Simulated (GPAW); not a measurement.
# XANES of Na at the K edge

Na in the monoclinic space group C2/m, with a = 6.393 Å, b = 3.713 Å, c = 9.614 Å and β = 103.1°. The nearest neighbours of the Na atom in question are 12 Na at 3.70 to 3.79 Å. GPAW gave the spectrum, with LDA and dipole transitions into the empty bands. One of the 12 atoms of the repeated cell carries a core hole, and the excited electron sits in the lowest empty state. The lines are broadened by a Gaussian of 0.9 eV full width that widens to 3.5 eV at 25 eV.

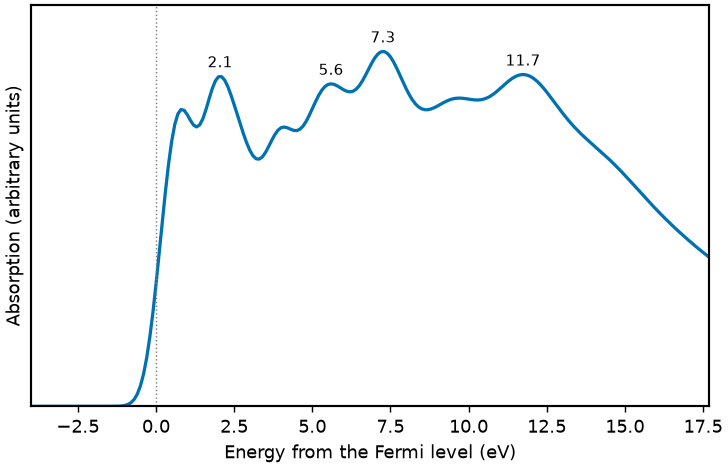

## Read from the plot

1. At what energy does the absorption peak in the range shown?
2. Which states does this edge probe?

## Answers

1. 7.3 eV above the Fermi level.
2. The dipole rule lets the 1s electron go into empty p states of the Na atom alone.

Only 7.4 Å part a hole from its images, so a larger cell could change the shape somewhat. Part of the fall towards the end of the range may be lost weight, since the method's partial waves grow incomplete there. This is one of two inequivalent Na sites, and a measured spectrum would be the sum over all. Na normally takes another structure (Im3̄m).

The underlying crystal structure is not the ambient form of Na, or its cell was measured under non-ambient conditions.

Values given without a source come from calculations.

Run times and hardware (GPAW, LDA, Na, cutoff 500 eV), all on 4 MPI ranks of Arm Neoverse V2, shared host:

| run | atoms | k-mesh | spectrum's k-mesh | empty bands | core hole | wall time |
| --- | --- | --- | --- | --- | --- | --- |
| SCF | 3 | 8×8×3 | – | – | – | 7.8 s |
| core-level spectrum | 12 | 4×4×3 | 5×5×4 | 266 | XCH | 17 min |
